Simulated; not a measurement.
# Formation energy of V_P(1) in CdP₂

A P vacancy (V_P(1)) in CdP₂ (Pna2₁), in a supercell of 72 atoms. The energies are PBEsol results of an electronic-structure code. The number in brackets tells inequivalent sites apart, in the order of the run's input. Formation energies are given with chemical potentials of the pure elements. For P this is the P-rich limit, where the defect costs the most; under Cd-rich conditions every energy is 0.18 eV lower. The solid line is the lowest formation energy, dotted lines continue each charge state, and the slope is the charge.

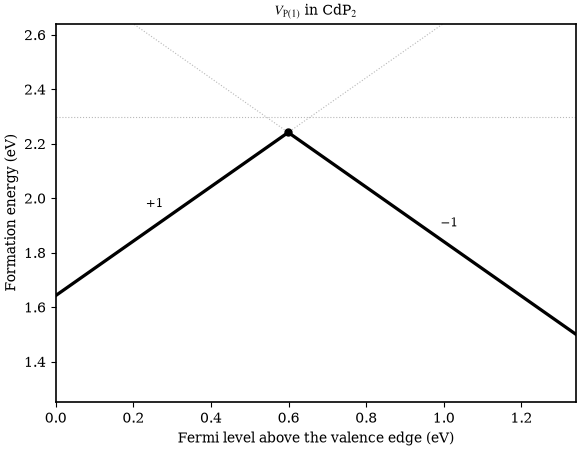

## Questions

1. Which charge state is the lowest with the Fermi level 0.5 eV above the valence edge, and what does the defect cost there?
2. Where is the level ε(+1/−1)?

## Answers

1. +1, at 2.14 eV.
2. 0.60 eV above the valence edge, which is 0.74 eV below the conduction edge.

Charge states from +1 to −1 were run. The corrections for finite cell size reach 0.25 eV. The gap of 1.34 eV is that of PBEsol, which is as a rule too small; with a hybrid functional levels can move by several tenths of an eV too. The host's structure is taken as given; whether CdP₂ has it at room conditions isn't tested.

Values given without a source come from calculations.

Measured cost of this study's runs, whether or not they are used above, all on 4 threads of Arm Neoverse V1, shared host:

| run | level | formula | atoms | charge | k-mesh | cutoff | runs | wall time |
| --- | --- | --- | --- | --- | --- | --- | --- | --- |
| relaxation of atoms | PBEsol | Cd24P47 | 71 | -1 | 1×1×1 | 420 eV | 1 | 5.9 min |
| relaxation of atoms | PBEsol, spin-polarised | Cd24P47 | 71 | 0 | 1×1×1 | 420 eV | 1 | 8.4 min |
| relaxation of atoms | PBEsol | Cd24P47 | 71 | +1 | 1×1×1 | 420 eV | 1 | 5 min |
| relaxation of atoms | PBEsol | CdP2 | 24 | 0 | 1×1×3 | 420 eV | 1 | 23 s |
| SCF and bands | PBEsol | CdP2 | 12 | 0 | 3×5×6 | 420 eV | 2 | 5 to 5.2 min each |
| SCF, from a saved state | PBEsol | Cd24P47 | 71 | -1 | 2×2×2 | 420 eV | 1 | 4.6 min |
| SCF, from a saved state | PBEsol, spin-polarised | Cd24P47 | 71 | 0 | 2×2×2 | 420 eV | 2 | 8.4 min each |
| SCF and fields at the nuclei, from a saved state | PBEsol, spin-polarised | Cd24P47 | 71 | 0 | 2×2×2 | 420 eV | 1 | 8.1 min |
| SCF, from a saved state | PBEsol | Cd24P47 | 71 | +1 | 2×2×2 | 420 eV | 1 | 4.4 min |
| SCF | PBEsol | CdP2 | 24 | 0 | 2×2×6 | 420 eV | 1 | 52 s |
| place-levels (post-processing) | PBEsol | Cd24P47 | 71 | 0 | – | – | 1 | 0.38 s |

Each time is that of one step. Some steps read the files of earlier runs, which need not all be listed here.
